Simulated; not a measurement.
# HfCrAgS4: which magnetic order is lowest

Wanted: the moments of HfCrAgS4 and the energy of each order that was tried.

Method: PBEsol with U = 3.5 eV on Cr d; plane-wave spin-polarised DFT, collinear, default PAW files, self-consistent single point.

## 1. The starting structure

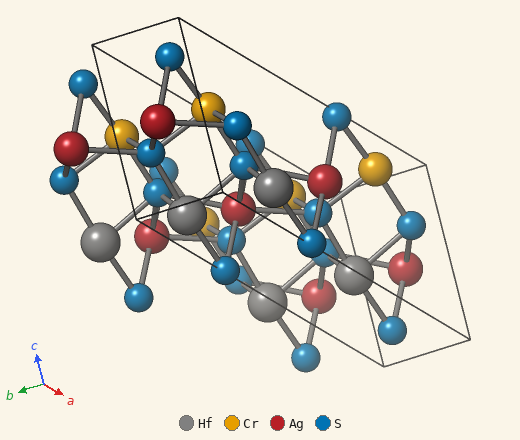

The starting structure, seen from a free direction (hafnium grey, chromium orange, silver red, sulfur blue). 1×2×1 cells are drawn. This picture shows the conventional cell, with its axes. Some periodic images of atoms are drawn too.

Structure file:

```cif
data_structure
_symmetry_space_group_name_H-M 'Cm'
_symmetry_Int_Tables_number 8
_cell_length_a 14.1782
_cell_length_b 3.6018
_cell_length_c 6.0986
_cell_angle_alpha 90.000
_cell_angle_beta 114.618
_cell_angle_gamma 90.000
_cell_volume 283.13
loop_
_atom_site_label
_atom_site_type_symbol
_atom_site_symmetry_multiplicity
_atom_site_Wyckoff_symbol
_atom_site_fract_x
_atom_site_fract_y
_atom_site_fract_z
_atom_site_occupancy
Hf1 Hf 2 a 0.74674 0.50000 0.23272 1
Cr1 Cr 2 a 0.75382 0.00000 0.76748 1
Ag1 Ag 2 a 0.99835 0.50000 0.48066 1
S1 S 2 a 0.86194 0.50000 0.01410 1
S2 S 2 a 0.63351 0.00000 0.96581 1
S3 S 2 a 0.85666 0.00000 0.53232 1
S4 S 2 a 0.64899 0.50000 0.50692 1
```

## 2. Start 1: ferro +

The density is converged from the given moments; the state reached depends on that start.

All moments start parallel, the simplest order.

Contents of input.yaml:

```yaml
crystal:
  lattice:
    - [7.0890798228, -1.8009185, 0.0]
    - [7.0890798228, 1.8009185, 0.0]
    - [-2.5404333897, 0.0, 5.5442694717]
  atoms:
    - { symbol: Hf, position: [0.753259, 0.753259, 0.767285] }
    - { symbol: Cr, position: [0.246184, 0.246184, 0.232523], spin: 3.0 }
    - { symbol: Ag, position: [0.501651, 0.501651, 0.51934] }
    - { symbol: S, position: [0.638063, 0.638063, 0.9859] }
    - { symbol: S, position: [0.366489, 0.366489, 0.034189] }
    - { symbol: S, position: [0.14334, 0.14334, 0.467679] }
    - { symbol: S, position: [0.851014, 0.851014, 0.493084] }
magnetization:
  spin_polarized: true
kpoints:
  mp_grid: { grid: [8, 8, 4] }
hamiltonian:
  xc: pbesol
  hubbard:
    sites: [{ species: Cr, l: d, u_eff: 3.5 }]
    projectors: ortho-atomic
scf:
  occupations: { method: fermi_dirac, width: 0.1 }
checkpoint:
  write: ground.run
  compress: false
  write_wavefunctions: false
  write_every: 100000
```

On the command line:

```console
dft run input.yaml --threads 4 --pin off --max-ram 8192MiB --backend cpu --events-out ev --progress --plain --runs-dir out
```

Numbers of over 12 decimals in the logs are rounded to 6 here.

What it wrote:

```text
basis.fft_grid_basis auto: the FFT boxes are laid along the combinations [[1, -1, 0], [0, 1, 0], [0, 0, 1]] of the cell's own vectors, 3.602, 7.314 and 6.099 Å long. The dense box has 25×50×45 points. Along the cell's own vectors, as sized, it would have 50×50×45, 2.00 times as many. Of the 2 symmetry operations that the crystal satisfies within crystal.symmetry.tolerance (time reversal apart; of a slab, those that k [...]
Engine: dft, aarch64-unknown-linux-gnu
Pseudopotentials: kind: paw
Pseudopotential: Hf, paw, valence charge 26, recommended cutoff 420 eV (normal), Hf.paw
Pseudopotential: Cr, paw, valence charge 14, recommended cutoff 420 eV (normal), Cr.paw
Pseudopotential: Ag, paw, valence charge 19, recommended cutoff 420 eV (normal), Ag.paw
Pseudopotential: S, paw, valence charge 6, recommended cutoff 420 eV (normal), S.paw
Functional definition: PBEsol
  exchange = pbesol_x
  correlation = pbesol_c
Crystal: 7 atoms, lattice volume = 141.566 Å³
Basis set: ecut = 420 eV, 2731 PW (Γ), FFT grids on a1−a2, a2, a3
Bands: 52, of which v1, the nominal top of the filled ones, is band 42 counted from 1 (41 counted from 0)
Symmetry: 2 space group operations
Space group: Cm (ITA 8), of the structure as read, at distance tolerance 5.2e-5 Å
Magnetic group: BNS 8.32 (UNI 39), of the structure as read, at distance tolerance 5.2e-5 Å
k-points: 78 of 256 (time reversal used)
Non-local potential: Hf, projectors of the file, l = 0: 3, l = 1: 2, l = 2: 2, l = 3: 3
Non-local potential: Cr, projectors of the file, l = 0: 3, l = 1: 2, l = 2: 3, l = 3: 1
Non-local potential: Ag, projectors of the file, l = 0: 3, l = 1: 2, l = 2: 2, l = 3: 1
Non-local potential: S, projectors of the file, l = 0: 2, l = 1: 2, l = 2: 2
PAW form: soft (Blöchl's): semilocal exchange-correlation on the pseudo side does not see the compensation charge
PAW frozen core: Hf, regenerated for the run's functional, and the local potential with it (the file was generated under x = pbe(κ = 0.804, μ = 0.219515), c = pbe(β = 0.066725))
PAW frozen core: Cr, regenerated for the run's functional, and the local potential with it (the file was generated under x = pbe(κ = 0.804, μ = 0.219515), c = pbe(β = 0.066725))
PAW frozen core: Ag, regenerated for the run's functional, and the local potential with it (the file was generated under x = pbe(κ = 0.804, μ = 0.219515), c = pbe(β = 0.066725))
PAW frozen core: S, regenerated for the run's functional, and the local potential with it (the file was generated under x = pbe(κ = 0.804, μ = 0.219515), c = pbe(β = 0.066725))
PAW one-centre angular grid: Hf, 590 points (default); XC on 64 Gauss nodes
PAW one-centre angular grid: Cr, 590 points (default); XC on 64 Gauss nodes
PAW one-centre angular grid: Ag, 590 points (default); XC on 64 Gauss nodes
PAW one-centre angular grid: S, 110 points (default); XC on 64 Gauss nodes
Initial density: superposition of atomic densities (chi_scale 0.1, normalization cell, long waves kept (reshape's long-wave potential 0.15 eV rms))
Starting moments: Σ|m| = 3 μB on 1 of 7 sites
Initial wavefunctions: pseudopotential atomic-orbital guess
Functional: x = pbesol(κ = 0.804, μ = 0.123457), c = pbesol(β = 0.046)
SCF iter   1: F=—  HF=-30029.314278 eV  |F-HF|=—  |Δ(HF+E_count)|=         —  Δρ=1.53e-1 (↑1.49e-1 ↓1.53e-1)  dr2=3.90e2  dr2_m=2.27e-1  M=3.550 μB ∫|m|=4.041 μB  β_m=1.00  ethr=3.10e-3  ⟨swp⟩=7.0  Hψ=30682  notcnv=0
preconditioner: auto → Kerker (q_TF=auto, 2.496 Å⁻¹)  [metal: Δε(μ)=0.004 eV  Ē_g=10.856 eV  σ=0.100 eV  W_gap=0.01  n_scr=38 (ndim 8)  ℏωp=24.0 eV  f_vac=0.054  D(μ)=9.23/eV (n_scr^D=82)]
spin=Collinear: Kerker preconditioning applied to the charge; magnetization (m = ρ↑ − ρ↓) channel mixes plain (no charge-response kernel on spin).
SCF iter   2: F=—  HF=-30016.899553 eV  |F-HF|=—  |Δ(HF+E_count)|=    1.24e1  Δρ=5.02e-2 (↑5.02e-2 ↓4.92e-2)  dr2=1.42e1  dr2_m=1.24e-1  M=2.996 μB ∫|m|=3.887 μB  β_m=0.30  ethr=3.10e-3  ⟨swp⟩=4.0  Hψ=22972  notcnv=0  defer=37
preconditioner: auto → Resta (q_TF=auto, 2.496 Å⁻¹)  ε∞=6.2  [insulator: Δε(μ)=0.644 eV  Ē_g=10.482 eV  σ=0.100 eV  W_gap=0.92  n_scr=38 (ndim 8)  ℏωp=24.0 eV  f_vac=0.047  D(μ)=0.11/eV (n_scr^D=0)  ε∞_Penn≈6.2]
spin=Collinear: Resta preconditioning applied to the charge; magnetization (m = ρ↑ − ρ↓) channel mixes plain (no charge-response kernel on spin).
SCF iter   3: F=—  HF=-30014.282415 eV  |F-HF|=—  |Δ(HF+E_count)|=    2.62e0  Δρ=2.83e-2 (↑2.60e-2 ↓2.83e-2)  dr2=4.68e0  dr2_m=2.15e-2  M=3.002 μB ∫|m|=4.020 μB  β_m=1.00  ethr=3.10e-3  ⟨swp⟩=3.0  Hψ=17715  notcnv=0  defer=158
SCF iter   4: F=—  HF=-30013.303523 eV  |F-HF|=—  |Δ(HF+E_count)|=   9.79e-1  Δρ=7.10e-3 (↑7.10e-3 ↓6.94e-3)  dr2=3.26e-1  dr2_m=1.79e-3  M=3.004 μB ∫|m|=4.088 μB  β_m=1.00  ethr=3.10e-3  ⟨swp⟩=2.9  Hψ=17556  notcnv=0  defer=216
SCF iter   5: F=—  HF=-30013.314732 eV  |F-HF|=—  |Δ(HF+E_count)|=   1.12e-2  Δρ=4.69e-3 (↑4.69e-3 ↓4.47e-3)  dr2=1.28e-1  dr2_m=3.69e-4  M=3.003 μB ∫|m|=4.068 μB  β_m=0.30  ethr=3.92e-4  ⟨swp⟩=2.0  Hψ=15316  notcnv=0  defer=210
SCF iter   6: F=—  HF=-30013.331739 eV  |F-HF|=—  |Δ(HF+E_count)|=   1.70e-2  Δρ=2.00e-3 (↑2.00e-3 ↓1.96e-3)  dr2=2.28e-2  dr2_m=7.55e-5  M=3.004 μB ∫|m|=4.067 μB  β_m=1.00  ethr=1.54e-4  ⟨swp⟩=2.0  Hψ=15414  notcnv=0  defer=210
SCF iter   7: F=—  HF=-30013.346199 eV  |F-HF|=—  |Δ(HF+E_count)|=   1.45e-2  Δρ=1.93e-3 (↑1.93e-3 ↓1.05e-3)  dr2=1.19e-2  dr2_m=8.56e-4  M=3.003 μB ∫|m|=4.028 μB  β_m=0.30  ethr=2.75e-5  ⟨swp⟩=2.2  Hψ=10210  notcnv=0  defer=210
SCF iter   8: F=—  HF=-30013.355584 eV  |F-HF|=—  |Δ(HF+E_count)|=   9.38e-3  Δρ=7.04e-4 (↑7.04e-4 ↓6.65e-4)  dr2=1.80e-3  dr2_m=2.66e-4  M=3.003 μB ∫|m|=4.022 μB  β_m=0.30  ethr=1.43e-5  ⟨swp⟩=2.0  Hψ=14344  notcnv=0  defer=210
SCF iter   9: F=—  HF=-30013.361992 eV  |F-HF|=—  |Δ(HF+E_count)|=   6.41e-3  Δρ=7.39e-4 (↑7.39e-4 ↓5.61e-4)  dr2=9.51e-4  dr2_m=3.80e-4  M=3.003 μB ∫|m|=4.007 μB  β_m=0.30  ethr=2.17e-6  ⟨swp⟩=2.0  Hψ=14412  notcnv=0  defer=210
SCF iter  10: F=—  HF=-30013.365308 eV  |F-HF|=—  |Δ(HF+E_count)|=   3.32e-3  Δρ=5.60e-4 (↑5.60e-4 ↓5.15e-4)  dr2=9.33e-5  dr2_m=3.51e-4  M=3.003 μB ∫|m|=3.996 μB  β_m=0.30  ethr=1.15e-6  ⟨swp⟩=2.0  Hψ=14078  notcnv=0  defer=210
[...]
SCF iter  13: F=—  HF=-30013.368964 eV  |F-HF|=—  |Δ(HF+E_count)|=   7.07e-4  Δρ=5.54e-4 (↑5.54e-4 ↓3.93e-4)  dr2=6.55e-5  dr2_m=2.89e-4  M=3.002 μB ∫|m|=3.967 μB  β_m=0.30  ethr=5.41e-8  ⟨swp⟩=2.1  Hψ=12408  notcnv=0  defer=212
SCF iter  14: F=—  HF=-30013.369479 eV  |F-HF|=—  |Δ(HF+E_count)|=   5.14e-4  Δρ=5.35e-4 (↑1.40e-4 ↓5.35e-4)  dr2=4.62e-4  dr2_m=1.14e-4  M=3.002 μB ∫|m|=3.964 μB  β_m=0.30  ethr=5.41e-8  ⟨swp⟩=2.3  Hψ=14422  notcnv=0  defer=212
SCF iter  15: F=—  HF=-30013.369697 eV  |F-HF|=—  |Δ(HF+E_count)|=   2.18e-4  Δρ=4.75e-4 (↑4.75e-4 ↓3.29e-4)  dr2=4.99e-5  dr2_m=2.09e-4  M=3.002 μB ∫|m|=3.954 μB  β_m=0.30  ethr=5.41e-8  ⟨swp⟩=2.0  Hψ=14440  notcnv=0  defer=212
Mixer restart at iter 15: flushing history
spin-set hold released at iteration 15 (site moments' squared step at or under half its running peak, from the soft ceiling on): the magnetisation degrees of freedom join the quasi-Newton model from the next iteration; the mixer history was flushed
SCF iter  16: F=—  HF=-30013.369911 eV  |F-HF|=—  |Δ(HF+E_count)|=   2.14e-4  Δρ=4.00e-4 (↑4.00e-4 ↓2.98e-4)  dr2=2.77e-5  dr2_m=1.57e-4  M=3.002 μB ∫|m|=3.949 μB  β_m=0.45  ethr=5.41e-8  ⟨swp⟩=2.0  Hψ=10801  notcnv=0  defer=212
SCF iter  17: F=—  HF=-30013.370343 eV  |F-HF|=—  |Δ(HF+E_count)|=   4.31e-4  Δρ=2.54e-4 (↑2.54e-4 ↓1.25e-4)  dr2=3.41e-5  dr2_m=4.61e-5  M=3.002 μB ∫|m|=3.930 μB  β_m=0.65  ethr=3.34e-8  ⟨swp⟩=2.4  Hψ=14362  notcnv=0  defer=212
SCF iter  18: F=—  HF=-30013.370413 eV  |F-HF|=—  |Δ(HF+E_count)|=   7.00e-5  Δρ=8.20e-5 (↑8.20e-5 ↓5.38e-5)  dr2=3.26e-5  dr2_m=5.09e-7  M=3.002 μB ∫|m|=3.917 μB  β_m=0.65  ethr=3.34e-8  ⟨swp⟩=2.2  Hψ=14397  notcnv=0  defer=212
SCF iter  19: F=—  HF=-30013.370414 eV  |F-HF|=—  |Δ(HF+E_count)|=   1.01e-6  Δρ=1.85e-5 (↑1.47e-5 ↓1.85e-5)  dr2=2.21e-6  dr2_m=3.52e-8  M=3.002 μB ∫|m|=3.917 μB  β_m=0.83  ethr=3.34e-8  ⟨swp⟩=1.6  Hψ=9283  notcnv=0  defer=212
SCF iter  20: F=—  HF=-30013.370414 eV  |F-HF|=—  |Δ(HF+E_count)|=   2.29e-7  Δρ=4.88e-6 (↑4.88e-6 ↓3.76e-6)  dr2=1.17e-7  dr2_m=2.30e-9  M=3.002 μB ∫|m|=3.917 μB  β_m=0.67  ethr=2.67e-9  ⟨swp⟩=2.5  Hψ=13387  notcnv=0  defer=212
SCF iter  21: F=-30013.370414 eV  HF=-30013.370414 eV  |F-HF|=1.22e-9  |Δ(HF+E_count)|=   5.56e-8  Δρ=1.16e-6 (↑1.16e-6 ↓8.99e-7)  dr2=5.26e-9  dr2_m=5.81e-10  M=3.002 μB ∫|m|=3.917 μB  ethr=1.20e-10  ⟨swp⟩=3.0  Hψ=16934  notcnv=0
SCF 1 converged in 21 iterations: F = -30013.370414 eV  dr2 = 5.26e-9
  greatest PAW one-centre occupation: 1.001 electrons in one spin orbital (limit 2), on the Ag atom at site 2 (counted from 0), in its partial waves of l = 0
SCF converged after 21 iterations
Magnetization: 3.0021 μB (43.0011 up, 39.9989 down)
Absolute magnetization: 3.9172 μB (∫|ρ↑−ρ↓|, with the PAW one-centre terms)
Spin contamination: 0.2073 ħ² per cell (⟨S²⟩ above its minimum at these occupations)
Per-site moments (μB) at R_I (Å): [(0.00743991, 1.032013), (2.968590, 1.004083), (-0.019552, 1.110836), (-0.090490, 1.004888), (-0.042610, 1.018073), (-0.046124, 1.004083), (-0.103865, 1.011240)]
Free energy (F): -30013.370414 eV
Harris-Foulkes:  -30013.370414 eV  (|F-HF|=1.22e-9)
Internal energy: -30013.366532 eV  (E = F + TS)
E sigma→0 (E₀):  -30013.368473 eV
Entropy (-TS):   -0.003882 eV (-0.555 meV/atom)
Fermi energy:    9.678760 eV
--- Per-component energies (eV) ---
  E_band       = -813.940207
  E_kinetic    = 1715.789337
  E_local      = -13455.050267  (includes V_loc(G=0)·N_el)
  E_nonlocal   = -955.055859
  E_hartree    = 6080.936929
  E_xc         = -1001.338245
  E_vxc        = -1023.136139  (∫ρ·V_xc dr)
  E_hubbard    = 1.933959  (on-site DFT+U / exact-exchange correction)
  E_vhub       = -4.394793  (the Hubbard potential's part of the band-sum identity)
  E_paw        = -14149.320190  (= ΣΔE_a)
  E_vpaw       = 746.037617  (= ΣTr[D̂ρ^β])
  E_aug_tail   = 0.000659  (compensation charges beyond the density's cutoff)
  E_ewald      = -8253.244483
  E_core_change = 1.981627  (= ΣΔE_core)
  E_smearing   = -0.003882  (= −TS)
  E_closure    = -0.000000  (closes the sum)
  Σ components = -30013.370414   (vs F -30013.370414, Δ=0.00e0)
Occupation matrices written to <dir>
```

The job ended after 64 s (4 threads of Arm Neoverse V1, shared host; peak memory 1.2 GiB; 4.2 min of CPU time).

Site moment by atom:

```
atom  site moment (μB)
 Hf1              0.01
 Cr2              2.97
 Ag3             -0.02
  S4             -0.09
  S5             -0.04
  S6             -0.05
  S7             -0.10
```

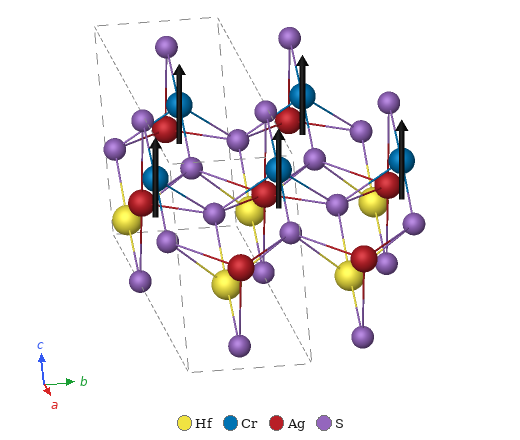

Site moment as arrows, the longest 2.97 μB. Up and down stand for the sign. Arrows give size and sign along the axis of quantisation, drawn up and down the page. 1×2×1 conventional cells are drawn. Some periodic images of atoms are drawn too.

The run ends ferromagnetic, with moments up to 2.97 μB.

## 3. Start 2: antiferro q=(0,1/2,1/2) +−

Wavevectors q are in fractions of the reciprocal vectors of the first cell as typed.

Opposed moments come next.

The shells start from the occupation matrices of the lowest run so far, in the hope that the orders share one orbital state.

The cell is doubled to 14 atoms to hold this order.

Contents of input.yaml:

```yaml
crystal:
  lattice:
    - [7.0890798228, -1.8009185, 0.0]
    - [14.1781596456, 3.601837, 0.0]
    - [4.5486464331, 1.8009185, 5.5442694717]
  atoms:
    - { symbol: Hf, position: [0.753259, 0.992987, 0.767285] }
    - { symbol: Hf, position: [0.753259, 0.492987, 0.767285] }
    - { symbol: Cr, position: [0.246184, 0.0068305, 0.232523], spin: 3.0 }
    - { symbol: Cr, position: [0.246184, 0.5068305, 0.232523], spin: -3.0 }
    - { symbol: Ag, position: [0.501651, 0.9911555, 0.51934] }
    - { symbol: Ag, position: [0.501651, 0.4911555, 0.51934] }
    - { symbol: S, position: [0.638063, 0.8260815, 0.9859] }
    - { symbol: S, position: [0.638063, 0.3260815, 0.9859] }
    - { symbol: S, position: [0.366489, 0.16615, 0.034189] }
    - { symbol: S, position: [0.366489, 0.66615, 0.034189] }
    - { symbol: S, position: [0.14334, 0.8378305, 0.467679] }
    - { symbol: S, position: [0.14334, 0.3378305, 0.467679] }
    - { symbol: S, position: [0.851014, 0.178965, 0.493084] }
    - { symbol: S, position: [0.851014, 0.678965, 0.493084] }
magnetization:
  spin_polarized: true
kpoints:
  mp_grid: { grid: [7, 4, 4] }
hamiltonian:
  xc: pbesol
  hubbard:
    occupation_matrices:
      a1_more:
        matrix:
          - [0.979, 0.0326, 0.0, 0.0308, 0.0]
          - [0.0326, 0.7413, 0.0, -0.212, 0.0]
          - [0.0, 0.0, 0.6435, 0.0, 0.1977]
          - [0.0308, -0.212, 0.0, 0.7992, 0.0]
          - [0.0, 0.0, 0.1977, 0.0, 0.8641]
      a1_less:
        matrix:
          - [0.0656, -0.0115, 0.0, -0.0123, 0.0]
          - [-0.0115, 0.1647, 0.0, 0.0923, 0.0]
          - [0.0, 0.0, 0.2025, 0.0, -0.0782]
          - [-0.0123, 0.0923, 0.0, 0.1448, 0.0]
          - [0.0, 0.0, -0.0782, 0.0, 0.1168]
    sites:
      - { site: 2, l: d, u_eff: 3.5, starting_ns: [{ spin: up, occupation_matrix: a1_more }, { spin: down, occupation_matrix: a1_less }] }
      - { site: 3, l: d, u_eff: 3.5, starting_ns: [{ spin: up, occupation_matrix: a1_less }, { spin: down, occupation_matrix: a1_more }] }
    projectors: ortho-atomic
scf:
  occupations: { method: fermi_dirac, width: 0.1 }
  lower_state_search: "off"
checkpoint:
  write: ground.run
  compress: false
  write_wavefunctions: false
  write_every: 100000
output:
  write_density: true
  write_potential: true
  elf: true
  volumetric_format: npy
```

What it wrote:

```text
[...]
Crystal: 14 atoms, lattice volume = 283.132 Å³
Basis set: ecut = 420 eV, 5509 PW (Γ), FFT grids on a1, −2a1+a2, −a1+a3
Bands: 104, of which v1, the nominal top of the filled ones, is band 83 counted from 1 (82 counted from 0)
Symmetry: 1 space group operations
[...]
k-points: 58 of 112 (time reversal used)
[...]
Starting moments: Σ|m| = 6 μB on 2 of 14 sites
Starting magnetic order: antiferromagnet; a translation exchanges its spin sublattices: spin-degenerate at every k-point
[...]
SCF iter   1: F=—  HF=-60059.360400 eV  |F-HF|=—  |Δ(HF+E_count)|=         —  Δρ=1.48e-1 (↑1.48e-1 ↓1.48e-1)  dr2=7.52e2  dr2_m=4.46e-1  M=0.000 μB ∫|m|=7.323 μB  β_m=1.00  ethr=3.10e-3  ⟨swp⟩=5.8  Hψ=22210  notcnv=0  defer=54
[...]
SCF iter   5: F=—  HF=-60026.648725 eV  |F-HF|=—  |Δ(HF+E_count)|=   4.10e-2  Δρ=4.33e-3 (↑4.33e-3 ↓4.33e-3)  dr2=2.52e-1  dr2_m=6.82e-5  M=0.000 μB ∫|m|=7.621 μB  β_m=0.30  ethr=3.92e-4  ⟨swp⟩=2.0  Hψ=11427  notcnv=0  defer=346
[...]
spin-set hold released at iteration 5 (site moments contracting): the magnetisation degrees of freedom join the quasi-Newton model from the next iteration; the mixer history was flushed
SCF iter   6: F=—  HF=-60026.656274 eV  |F-HF|=—  |Δ(HF+E_count)|=   7.55e-3  Δρ=3.17e-3 (↑3.17e-3 ↓3.17e-3)  dr2=1.51e-1  dr2_m=4.02e-5  M=0.000 μB ∫|m|=7.621 μB  β_m=0.65  ethr=1.52e-4  ⟨swp⟩=1.0  Hψ=5682  notcnv=0  defer=346
[...]
SCF iter  15: F=-60026.670951 eV  HF=-60026.670951 eV  |F-HF|=1.04e-8  |Δ(HF+E_count)|=   8.15e-7  Δρ=1.73e-6 (↑1.73e-6 ↓1.73e-6)  dr2=5.23e-8  dr2_m=6.98e-11  M=0.000 μB ∫|m|=7.599 μB  ethr=6.02e-11  ⟨swp⟩=12.1  Hψ=22402  notcnv=0
SCF 1 converged in 15 iterations: F = -60026.670951 eV  dr2 = 5.23e-8
[...]
SCF converged after 15 iterations
Magnetization: 0.0000 μB (83.0000 up, 83.0000 down)
Absolute magnetization: 7.6016 μB (∫|ρ↑−ρ↓|, with the PAW one-centre terms)
[...]
Per-site moments (μB) at R_I (Å): [(-0.000107046, 1.032013), (0.000107046, 1.032013), (2.932831, 1.004083), (-2.932831, 1.004083), (0.00910567, 1.110836), (-0.00910567, 1.110836), (0.00272664, 1.004888), (-0.00272664, 1.004888), (-0.041593, 1.018073), (0.041593, 1.018073), (-0.047054, 1.004083), (0.047054, 1.004083), (0.00408893, 1.011240), (-0.00408893, 1.011240)]
Free energy (F): -60026.670951 eV
[...]
Internal energy: -60026.665022 eV  (E = F + TS)
E sigma→0 (E₀):  -60026.667986 eV
Entropy (-TS):   -0.005928 eV (-0.423 meV/atom)
Fermi energy:    9.710931 eV
[...]
--- Specified on-site occupations, and those of the state reported ---
  electrons in the specified blocks: 9.4430 specified, 9.4343 found
  site 2 (l=d) ↑: largest change of an orbital's occupation 0.0231; electrons 4.0271 specified, 4.0072 found; spectral distance 0.0218
  site 3 (l=d) ↓: largest change of an orbital's occupation 0.0231; electrons 4.0271 specified, 4.0072 found; spectral distance 0.0218
[...]
--- Band table (eV; the first three rows and the last of 116) ---
  k-point 0 ↑: bands = [... 79 lower, 8.6376, 8.6977, 8.8779, 9.0739, 10.4205, 10.4787, 10.7318, 10.9765, ... 17 higher]
  k-point 1 ↑: bands = [... 79 lower, 8.5052, 8.6245, 8.7524, 8.8006, 10.3957, 10.5478, 10.8148, 11.2556, ... 17 higher]
  k-point 2 ↑: bands = [... 79 lower, 7.9967, 8.5659, 8.6587, 8.8004, 10.3201, 10.3993, 11.2279, 11.4675, ... 17 higher]
  k-point 57 ↓: bands = [... 79 lower, 8.2218, 8.5792, 8.7821, 8.9473, 10.2730, 10.6991, 10.9411, 11.3570, ... 17 higher]
Occupation matrices written to <dir>
```

It took 1.8 min on 4 threads; peak memory 2.7 GiB.

Site moment by atom:

```
atom  site moment (μB)
 Hf1              0.00
 Hf2              0.00
 Cr3              2.93
 Cr4             -2.93
 Ag5              0.01
 Ag6             -0.01
  S7              0.00
  S8              0.00
  S9             -0.04
 S10              0.04
 S11             -0.05
 S12              0.05
 S13              0.00
 S14              0.00
```

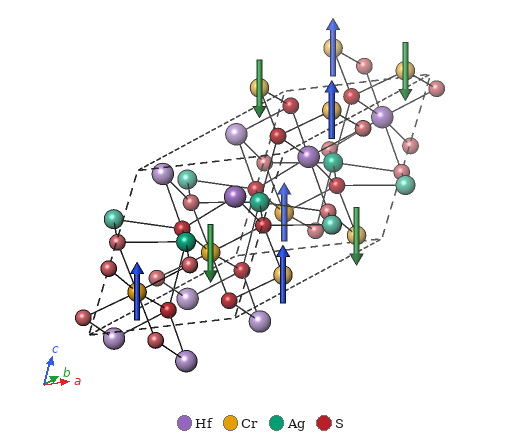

Site moment as arrows, the longest 2.93 μB. Up and down stand for the sign. Arrows give size and sign along the axis of quantisation, drawn up and down the page. The two directions have two colours. Some periodic images of atoms are drawn too.

The run ends antiferromagnetic, with moments up to 2.93 μB, 4.99 meV an atom above the first run in free energy.

[end of part 1 of 2]

[Logs and program files are shortened in this print: banners, set-up blocks, solver, clock and traceback lines can be left out without a mark of their own.]

[Logs are printed without paths, hosts, clocks, repeated set-up lines and the standing remarks that a program may print on its own settings, such as how far it seeks lower states.]

[Hosts, paths, dates, database ids (printed as entryN), source tags and the programs' standing remarks are cut or masked in the printed files.]

[Where a cell is said to come from a database of computed structures, the database is the Materials Project.]
